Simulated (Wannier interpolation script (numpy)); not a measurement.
# Spin Hall conductivity of BaZn

BaZn in the cubic space group Pm3̄m, a = 4.079 Å. PBEsol with spin–orbit coupling in the unnamed code, Wannier interpolation from 4 × 4 × 4 to 76 × 76 × 76 k-points, with Fermi occupations at 300 K. σ^z_xy is the flow along x of spin along z, driven by a field along y. Values are in (ħ/e) S/cm and double in the other common unit, ħ/2e. In this cubic crystal one number holds for every such set of perpendicular axes, up to the sign.

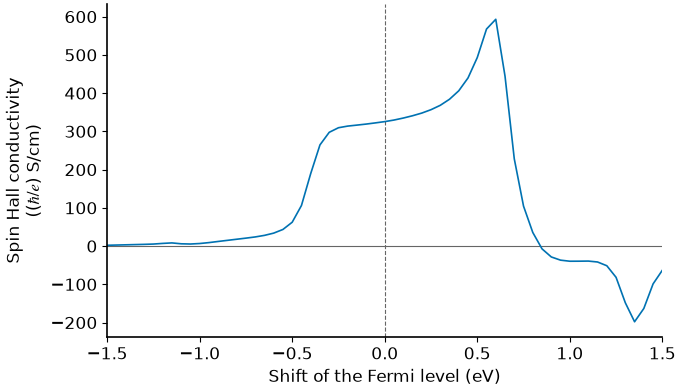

The spin Hall conductivity of the neutral crystal, at zero shift, is 326 (ħ/e) S/cm. Within 0.1 eV to either side it stays between 319 and 335 (ħ/e) S/cm. The curve crosses zero at about +0.85 eV. The curve lies farthest from zero at +0.60 eV, with 593 (ħ/e) S/cm. Other potentials or Wannier functions can move such values by a tenth or more. Small kinks in the curve can come from the finite mesh. Shifting the Fermi level leaves the bands as they are, which real doping does only roughly. Only the intrinsic part is computed, which comes from the bands of the perfect crystal; scattering at impurities adds to it in experiment. The structure is taken as given: this run doesn't tell whether it is the form that the compound takes at room conditions.

Cost of the run (Wannier interpolation script, sums over meshes up to 76×76×76, PBEsol, spin-orbit, BaZn, 2 atoms, k-mesh 4×4×4, cutoff 420 eV): 30 s of wall time on 4 threads of Intel Xeon Platinum 8375C at 2.90GHz (Ice Lake), shared host. The earlier runs whose files it reads are not counted.
